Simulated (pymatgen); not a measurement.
# Which form of KAlH₄?

KAlH₄ is shown here in two structures: tetragonal I4₁/a with a = 5.442 Å and c = 12.661 Å, and orthorhombic Pnma with a = 8.823 Å, b = 5.859 Å and c = 7.387 Å. Both X-ray powder patterns were calculated from the crystal structure from 0° to 60° for Fe Kα radiation (1.9373 Å) (kinematic theory, neutral, spherical atoms, B factors of 1.0 to 1.9 Å²). Lines under 1 % of the strongest are left out.

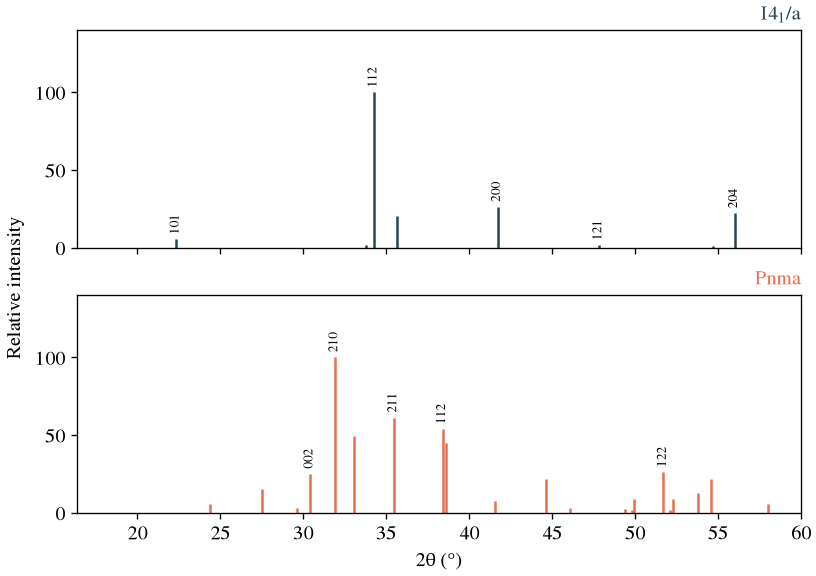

A line at 34.27° (100 %) points to I4₁/a: Pnma has none within 0.6° of it. A line at 31.91° (100 %) points to Pnma: I4₁/a has none within 0.6° of it. The I4₁/a form takes 15.6 Å³ an atom, the Pnma form 15.9 Å³. The simulation doesn't tell which of the two is stable.

What the underlying runs cost (pymatgen, X-ray powder pattern, KAlH4): 2 runs, 1.2 s each, on 1 thread of Arm Neoverse V2, shared host.
